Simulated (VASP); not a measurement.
# Band structure of Hf

Hafnium (Hf) (space group P6₃/mmc, No. 194), with a = 3.280 Å and c = 5.189 Å. The plot shows bands calculated in VASP with the PBE functional (14 × 14 × 8 k-points). Zero is the Fermi level.

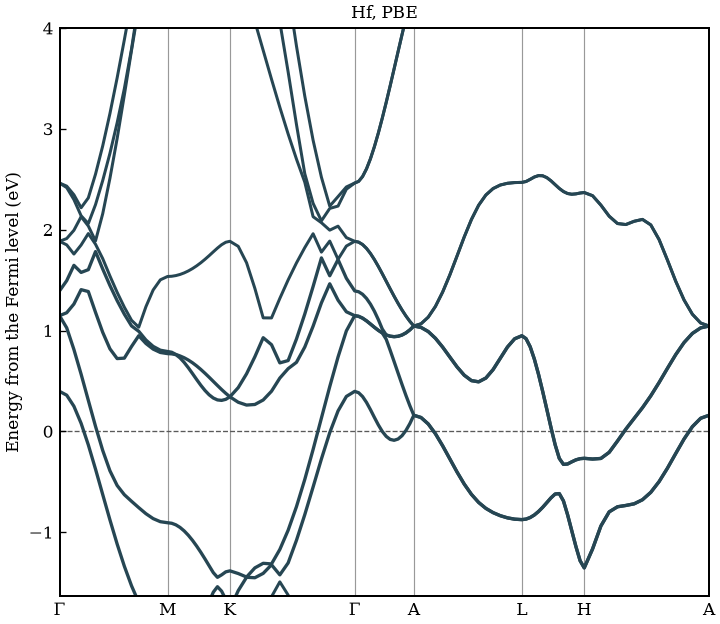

Four bands cross the Fermi level on these lines, so there is no gap. The lowest of them runs from −2.00 eV at M to 0.40 eV at Γ. Another, higher up, runs from −1.45 eV between K and M (about 20 % of the way from K) to 1.15 eV at Γ. No spin–orbit coupling is included, which for Hf changes the bands noticeably.

The run (VASP, SCF and bands, PBE, Hf, 2 atoms, k-mesh 14×14×8, cutoff 400 eV) took 56 s on 2 MPI ranks of AMD EPYC 7R43 (Zen 3), shared host.
